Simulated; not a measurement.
## Single-point calculation, with input and output: Al₆H

The run: single-point calculation of Al₆H (slab, 14 atoms in the cell). Method and program: DFT PBE, scalar-relativistic, plane waves, PAW, PAW set soft_1, no spin polarisation.

The structure derives from an entry of the Crystallography Open Database. Figures and captions count atoms from 1; the log counts them from 0 in places.

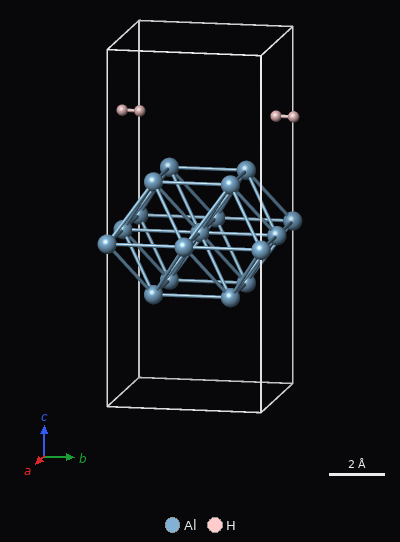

Figure 1. The structure (ball-and-stick view of the cell of the calculation, with the vacuum cut short, seen slightly off an axis).

Key numbers

| quantity | value |
| --- | --- |
| outcome | converged |
| electrons treated | 38 |
| free energy | −6477.3267 eV |
| work function, top face | 4.09 eV |
| work function, bottom face | 4.44 eV |
| Fermi energy | −0.813 eV |
| gap on the k-point mesh | none (metallic) |
| work function (upper face) | 4.09 eV |
| largest force (length of the vector) | 5.128 eV/Å |
| hardware | 1 thread of Arm Neoverse N1, 98 GiB of memory available, shared host |
| wall time | 49 s |
| peak memory | 0.67 GiB |

Remarks

The program warns: the exchange-correlation potential is rough where the density is thin.

Input
```yaml
crystal:
  lattice:
    - [5.7135165837, 0.0, 0.0]
    - [0.0, 5.7135165837, 0.0]
    - [0.0, 0.0, 22.1746954317]
  atoms:
    - { symbol: Al, position: [0.25, 0.25, 0.1803857921] }
    - { symbol: Al, position: [0.25, 0.75, 0.1803857921] }
    - { symbol: Al, position: [0.75, 0.25, 0.1803857921] }
    - { symbol: Al, position: [0.75, 0.75, 0.1803857921] }
    - { symbol: Al, position: [0.0, 0.0, 0.2744050922] }
    - { symbol: Al, position: [0.0, 0.5, 0.2744050922] }
    - { symbol: Al, position: [0.5, 0.0, 0.2744050922] }
    - { symbol: Al, position: [0.5, 0.5, 0.2744050922] }
    - { symbol: Al, position: [0.25, 0.25, 0.3686497277] }
    - { symbol: Al, position: [0.25, 0.75, 0.3686497277] }
    - { symbol: Al, position: [0.75, 0.25, 0.3686497277] }
    - { symbol: Al, position: [0.75, 0.75, 0.3686497277] }
    - { symbol: H, position: [0.25, 0.9431173437, 0.4610974461] }
    - { symbol: H, position: [0.25, 1.0568826563, 0.4610974461] }
basis:
  ecutwfc: 420
kpoints:
  mp_grid: { grid: [5, 5, 1] }
hamiltonian:
  xc: pbe
  pseudopotentials: { kind: paw, paw: { folder: soft_1 } }
scf:
  occupations: { method: gaussian, width: 0.1 }
output:
  forces: true
  eigenvalues: true
  write_density: true
  write_potential: true
  elf: true
  volumetric_format: npy
efield:
  axis: 3
  dipole_correction: true
  ramp_width: 0.04
```

Command:
```bash
dft run input.yaml --threads 1 --pin off --max-ram 3072MiB --backend cpu --events-out ev --progress --plain --runs-dir out
```

The program's output
```
Engine: dft, aarch64-unknown-linux-gnu
Pseudopotentials: kind: paw
Pseudopotential: Al, paw, valence charge 3, recommended cutoff 420 eV (normal), [file]
Pseudopotential: H, paw, valence charge 1, recommended cutoff 420 eV (normal), [file]
Functional definition: PBE
  parameter kappa = 0.804
  parameter beta = 0.06672455060314922
  exchange = pbe_x(kappa = kappa, mu = beta*pi^2/3)
  correlation = pbe_c(beta = beta)
Crystal: 14 atoms, lattice volume = 723.877 Å³
Basis set: ecut = 420 eV, 14199 PW (Γ), exchange–correlation on 80×80×300 points (8 copies of the dense FFT grid, shifted against one another)
Bands: 33, of which v1, the nominal top of the filled ones, is band 19 counted from 1 (18 counted from 0)
Symmetry: 4 space group operations
Space group: Pmm2 (ITA 25), of the structure as read, at distance tolerance 9.0e-5 Å
k-points: 9 of 25
Non-local potential: Al, projectors of the file, l = 0: 2, l = 1: 2, l = 2: 1
Non-local potential: H, projectors of the file, l = 0: 2, l = 1: 1
PAW form: soft (Blöchl's): semilocal exchange-correlation on the pseudo side does not see the compensation charge
PAW one-centre angular grid: Al, 110 points (default); XC on 64 Gauss nodes
PAW one-centre angular grid: H, 110 points (default); XC on 64 Gauss nodes
Initial wavefunctions: pseudopotential atomic-orbital guess
Functional: x = pbe(κ = 0.804, μ = 0.2195149727645171), c = pbe(β = 0.06672455060314922)
SCF iter   1: F=—  HF=-6479.557156 eV  |F-HF|=—  |Δ(HF+E_count)|=         —  Δρ=2.36e-2  dr2=9.14e0  ethr=3.10e-3  p=-0.000 e·Å  D=-6.92e-8 V/Å  ΔV_dip=0.00 eV  dr2_dipole=3.23e-3  V_vac-E_F(+/−)=6.15/6.15 eV  ⟨swp⟩=8.9  Hψ=1891  notcnv=0  defer=1
efield: sawtooth ramp at fractional position 0.8007 (placed from the atoms, in the widest stretch of the axis that holds none; the zero of the levels goes with the place), width 0.0400; the density the first Hamiltonian is built on has a dipole p = -0.000 e·Å; the dipole correction subtracts the counter field D = -6.92e-8 V/Å, which shifts the + side's vacuum level by +0.00 eV against the − side's; the planar-averaged density in the ramp window peaks in size at 1.1e-6 e/Å³
preconditioner: auto → LDOS  [metal: Δε(μ)=0.060 eV  Ē_g=6.576 eV  σ=0.100 eV  W_gap=0.33  n_scr=66 (ndim 8)  ℏωp=8.5 eV  f_vac=0.538  D(μ)=8.63/eV (n_scr^D=38)  β→1.0]
SCF iter   2: F=—  HF=-6477.213428 eV  |F-HF|=—  |Δ(HF+E_count)|=    2.34e0  Δρ=6.45e-3  dr2=3.61e-1  ethr=3.10e-3  p=0.126 e·Å  D=3.16e-2 V/Å  ΔV_dip=-0.70 eV  dr2_dipole=1.43e-2  V_vac-E_F(+/−)=4.16/4.86 eV  ⟨swp⟩=3.2  Hψ=679  notcnv=0  defer=51
SCF iter   3: F=—  HF=-6477.335506 eV  |F-HF|=—  |Δ(HF+E_count)|=   1.22e-1  Δρ=1.36e-3  dr2=5.23e-2  ethr=9.51e-4  p=0.089 e·Å  D=2.22e-2 V/Å  ΔV_dip=-0.49 eV  dr2_dipole=3.10e-5  V_vac-E_F(+/−)=4.15/4.64 eV  ⟨swp⟩=2.0  Hψ=482  notcnv=0  defer=51
SCF iter   4: F=—  HF=-6477.325993 eV  |F-HF|=—  |Δ(HF+E_count)|=   9.51e-3  Δρ=3.86e-4  dr2=1.92e-3  ethr=1.38e-4  p=0.073 e·Å  D=1.83e-2 V/Å  ΔV_dip=-0.40 eV  dr2_dipole=8.70e-5  V_vac-E_F(+/−)=4.09/4.49 eV  ⟨swp⟩=2.0  Hψ=446  notcnv=0  defer=53
SCF iter   5: F=—  HF=-6477.326914 eV  |F-HF|=—  |Δ(HF+E_count)|=   9.22e-4  Δρ=1.46e-4  dr2=1.01e-3  ethr=5.06e-6  p=0.066 e·Å  D=1.66e-2 V/Å  ΔV_dip=-0.37 eV  dr2_dipole=7.74e-5  V_vac-E_F(+/−)=4.09/4.46 eV  ⟨swp⟩=2.1  Hψ=432  notcnv=0  defer=53
SCF iter   6: F=—  HF=-6477.326836 eV  |F-HF|=—  |Δ(HF+E_count)|=   7.77e-5  Δρ=4.65e-5  dr2=4.06e-5  ethr=2.66e-6  p=0.065 e·Å  D=1.62e-2 V/Å  ΔV_dip=-0.36 eV  dr2_dipole=7.15e-7  V_vac-E_F(+/−)=4.09/4.45 eV  ⟨swp⟩=2.6  Hψ=388  notcnv=0  defer=53
SCF iter   7: F=—  HF=-6477.326731 eV  |F-HF|=—  |Δ(HF+E_count)|=   1.05e-4  Δρ=1.18e-5  dr2=2.91e-6  ethr=1.07e-7  p=0.064 e·Å  D=1.59e-2 V/Å  ΔV_dip=-0.35 eV  dr2_dipole=8.84e-8  V_vac-E_F(+/−)=4.09/4.45 eV  ⟨swp⟩=2.3  Hψ=471  notcnv=0  defer=53
SCF iter   8: F=—  HF=-6477.326733 eV  |F-HF|=—  |Δ(HF+E_count)|=   1.99e-6  Δρ=4.40e-6  dr2=4.05e-7  ethr=7.65e-9  p=0.064 e·Å  D=1.59e-2 V/Å  ΔV_dip=-0.35 eV  dr2_dipole=9.04e-9  V_vac-E_F(+/−)=4.09/4.44 eV  ⟨swp⟩=2.0  Hψ=407  notcnv=0  defer=53
SCF iter   9: F=-6477.326734 eV  HF=-6477.326734 eV  |F-HF|=2.83e-8  |Δ(HF+E_count)|=   3.73e-7  Δρ=1.23e-6  dr2=5.69e-8  ethr=2.63e-10  p=0.064 e·Å  D=1.59e-2 V/Å  ΔV_dip=-0.35 eV  dr2_dipole=6.27e-9  V_vac-E_F(+/−)=4.09/4.44 eV  ⟨swp⟩=31.2  Hψ=3259  notcnv=0
SCF 1 converged in 9 iterations: F = -6477.326734 eV  dr2 = 5.69e-8
  greatest PAW one-centre occupation: 0.492 electrons in one spin orbital (limit 2), on the Al atom at site 9 (counted from 0), in its partial waves of l = 0
WARN: The output density's exchange-correlation potential varies sharply where the density is thin. Do not read a vacuum level from v_tot or v_xc, or from such a field of the output density. On a cell that repeats whose density bears no net charge and no dipole along the vacuum's axis use v_es (v_loc + v_h of the components); under efield.dipole_correction with no amplitude use v_es + v_field, which holds any external_charges[].barrier, or the levels of the report's work_function block, which leave it out; under a non-zero efield.amplitude the vacuum is tilted and has no level; on a cell that repeats and bears such a dipole with no correction it is tilted too, and efield.dipole_correction with no amplitude gives each side of its ramp a level where efield: is served; in a cell that repeats whose density bears a net charge (total_charge, or a fill off its count) it is curved and has none; of a slab under crystal.periodic whose density bears no net charge use v_es, which has a level on each side, short of where the two are joined; of another it falls or rises all the way out and has none; of a slab beside external_charges read slab_vacuum_level instead, which it has where they leave it neutral. The grid or the basis barely resolves most such structure, and the values can differ between equally converged runs; as a rule a tighter scf.convergence.dr2_threshold does not remove it. Where the density itself ripples (under the LDA too) a higher basis.ecutwfc lessens it. The files hold the spikes' plane waves up to the density's cutoff. Files: v_tot_of_output_density and the like, and their columns of v_z.tsv (output.write_potential); v_xc_of_output_density and the like, and their columns of v_comp_z.tsv (output.write_potential_components). Measured: with its Gaussian average of σ = 0.25 Å subtracted twice, the exchange-correlation potential is over 0.1 eV at 1 of the grid points where the equally averaged density (valence and model cores) is under 1e-3 e/Å³, and 0.162 eV at the most among them, at an averaged density of 8.3e-8 e/Å³. The input density's (outcome.potential() and, of a run that writes arrays, v_tot and v_xc) is over 0.1 eV, so measured, at 40 points of its own thin density, 0.122 eV at the most. See output.write_potential in the manual, Limitations
SCF converged after 9 iterations
Free energy (F): -6477.326734 eV
Harris-Foulkes:  -6477.326734 eV  (|F-HF|=2.83e-8)
Internal energy: -6477.300222 eV  (E = F + TS)
E sigma→0 (E₀):  -6477.313478 eV
Entropy (-TS):   -0.026512 eV (-1.894 meV/atom)
Fermi energy:    -0.813193 eV
Dipole field:    D = 0.015891 V/Å  (p = 0.063571 e·Å, saw-weighted, corrected)
Work function:   Φ+ = 4.0916 eV   Φ− = 4.4440 eV
Levels:          The Fermi level and band energies are counted from a zero that moves with the ramp; work functions are not
--- Per-component energies (eV) ---
  E_band       = -184.923600
  E_kinetic    = 277.167776
  E_local      = -7019.391531  (includes V_loc(G=0)·N_el)
  E_nonlocal   = 123.902698
  E_hartree    = 3416.404683
  E_xc         = -457.831976
  E_vxc        = -356.403145  (∫ρ·V_xc dr)
  E_paw        = -5633.697613  (= ΣΔE_a)
  E_vpaw       = -43.492901  (= ΣTr[D̂ρ^β])
  E_aug_tail   = -0.002610  (compensation charges beyond the density's cutoff)
  E_efield     = 0.000505  (sawtooth field / dipole correction)
  E_vefield    = 0.488950  (∫n·V_field dr)
  E_ewald      = 2816.147847
  E_smearing   = -0.026512  (= −TS)
  E_closure    = -0.000000  (closes the sum)
  Σ components = -6477.326734   (vs F -6477.326734, Δ=0.00e0)
--- Forces (eV/Å), atoms counted from 1 ---
  atom   1  Al     0.00000000     0.00200439     0.02610378
  atom   2  Al     0.00000000    -0.00200439     0.02610378
  atom   3  Al     0.00000000     0.03395852     0.00115064
  atom   4  Al     0.00000000    -0.03395852     0.00115064
  atom   5  Al    -0.06171649     0.00000000     0.02104649
  atom   6  Al     0.00530404     0.00000000    -0.01014052
  atom   7  Al     0.06171649     0.00000000     0.02104649
  atom   8  Al    -0.00530404     0.00000000    -0.01014052
  atom   9  Al     0.00000000     0.45335782    -0.51438523
  atom  10  Al     0.00000000    -0.45335782    -0.51438523
  atom  11  Al     0.00000000     0.01793290    -0.04475408
  atom  12  Al     0.00000000    -0.01793290    -0.04475408
  atom  13  H      0.00000000    -5.10109786     0.52099482
  atom  14  H      0.00000000     5.10109786     0.52099482
  max |Σ_I F_I| component: 3.18e-5 eV/Å
--- Band table (eV; the first three rows and the last of 9) ---
  k-point 0: bands = ["-10.9398", "-9.3502", "-8.4419", "-6.5299", "-6.5094", "-6.4153", "-6.4060", "-5.4387", "-4.5528", "-4.4746", "-4.3322", "-4.2903", "-2.7577", "-2.7543", "-2.4385", "-1.7600", "-1.5481", "-1.5354", "-1.2001", "-0.9009", "-0.8277", "-0.8216", "-0.7814", "0.5272", "0.7228", "0.9333", "1.0616", "1.4698", "2.1283", "2.1309", "2.1474", "2.3151", "2.6795"]
  k-point 1: bands = ["-10.7612", "-9.2808", "-8.3553", "-8.0237", "-6.3381", "-6.2402", "-5.9767", "-5.2714", "-4.5590", "-4.2965", "-4.1657", "-3.8065", "-3.7094", "-2.8721", "-2.5587", "-2.2740", "-1.7830", "-1.7392", "-1.3621", "-0.7357", "-0.1797", "-0.0058", "0.0802", "0.5862", "0.9522", "1.2337", "1.5145", "1.7220", "1.8377", "1.9466", "2.2960", "2.9273", "2.9608"]
  k-point 2: bands = ["-10.2310", "-9.4006", "-9.0374", "-7.9521", "-7.1420", "-5.8222", "-5.7178", "-4.9785", "-4.8595", "-4.8014", "-3.9924", "-3.7565", "-3.6677", "-2.9372", "-2.8455", "-2.3380", "-1.8661", "-1.1922", "-0.8335", "-0.2476", "-0.2465", "-0.0893", "0.1591", "0.5420", "1.7222", "1.7749", "1.9948", "2.1588", "2.1981", "2.4080", "2.5922", "2.7755", "3.1878"]
  k-point 8: bands = ["-9.5637", "-9.1118", "-8.5860", "-8.4958", "-7.6900", "-7.3101", "-6.5246", "-6.4078", "-5.6136", "-4.1380", "-3.3969", "-3.1860", "-2.4600", "-1.7255", "-1.7166", "-1.4282", "-1.2211", "-0.6289", "-0.2853", "0.0136", "0.2343", "0.2780", "0.3070", "0.4056", "0.5162", "1.6245", "1.9152", "1.9603", "2.1481", "2.1634", "2.6078", "2.8657", "3.1835"]
```

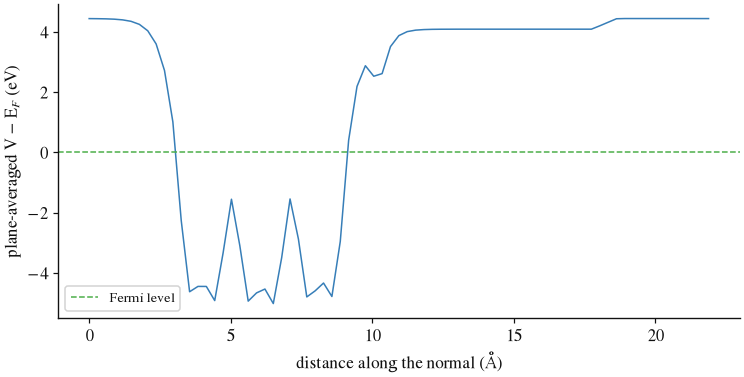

Figure 2. Plane average of the electrostatic potential energy of an electron across the cell, from the Fermi level. The vacuum level lies 4.09 eV above the Fermi level on the upper side and 4.44 eV on the lower.

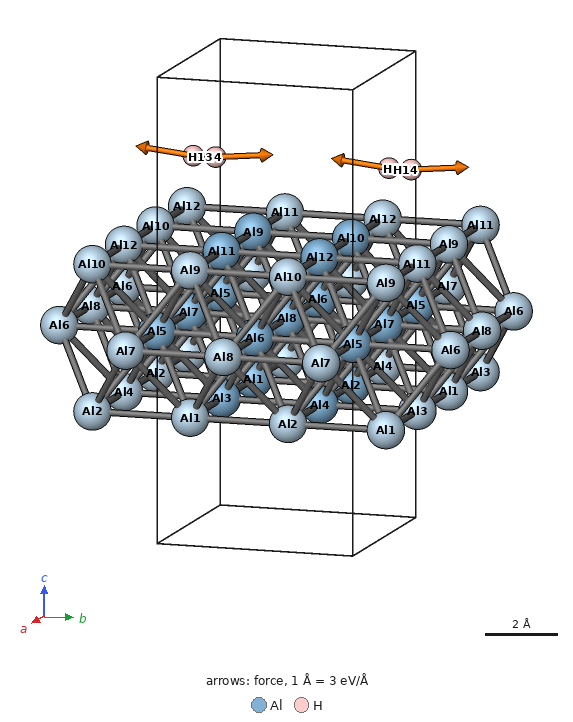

Figure 3. Forces on the atoms as orange arrows (ball-and-stick view of the cell of the calculation, with the vacuum cut short, seen slightly off an axis; neighbours outside the cell are drawn fainter; atoms are numbered from 1 in the order of the input); the smallest are left out. The largest act on H13, H14 (5.13 eV/Å). The geometry is not a stationary point of this energy.

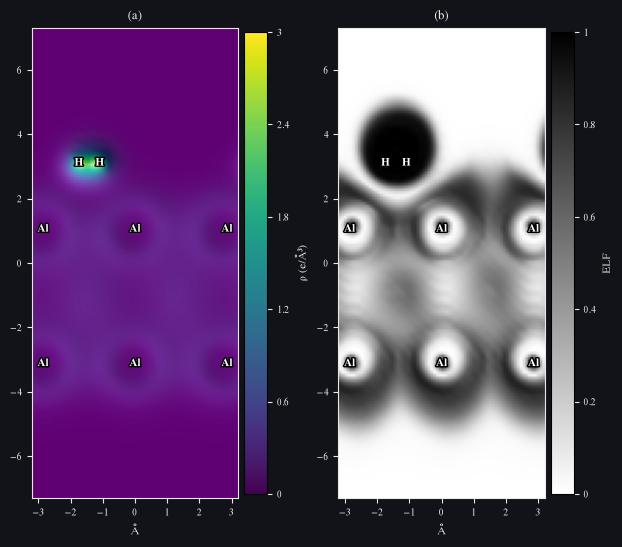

Figure 4. (a) valence charge density (pseudo); (b) electron localisation function on the (100) plane of the calculation cell, a cut from vacuum to vacuum. Al–Al (2.86 Å): ρ is about 0.2 e/Å³ halfway; the ELF peaks at about 0.75 between the atoms (a covalent bond). The density dies away to nearly zero in the vacuum. In a PAW calculation such maps are meaningful between the atoms, not at the nuclei.

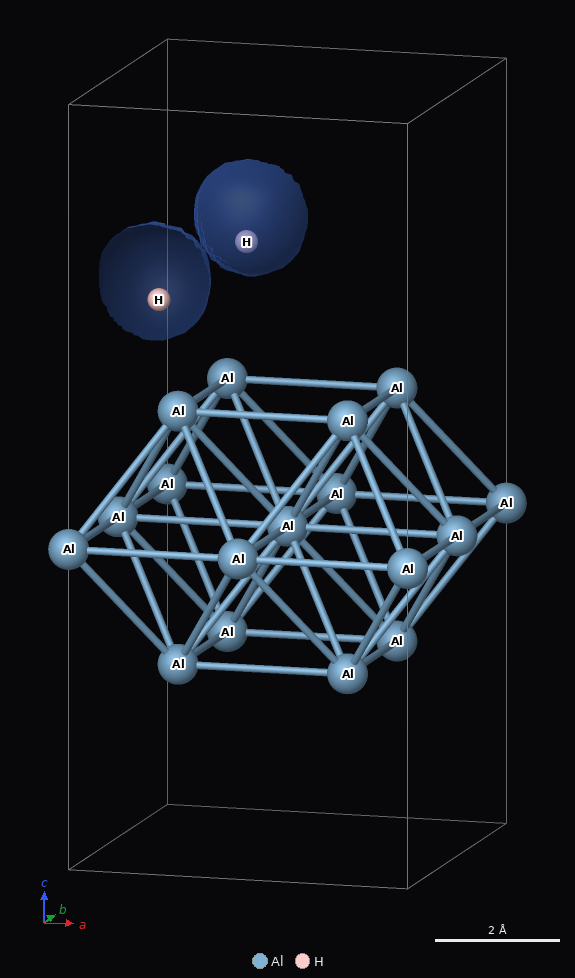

Figure 5. Isosurface of the ELF at 0.9 (blue), seen slightly off an axis. Only the valence region is drawn (cores and ρ < 0.01 e/Å³ removed). Sticks mark near contacts. Counts are for one cell; the picture repeats the cell along the surface.
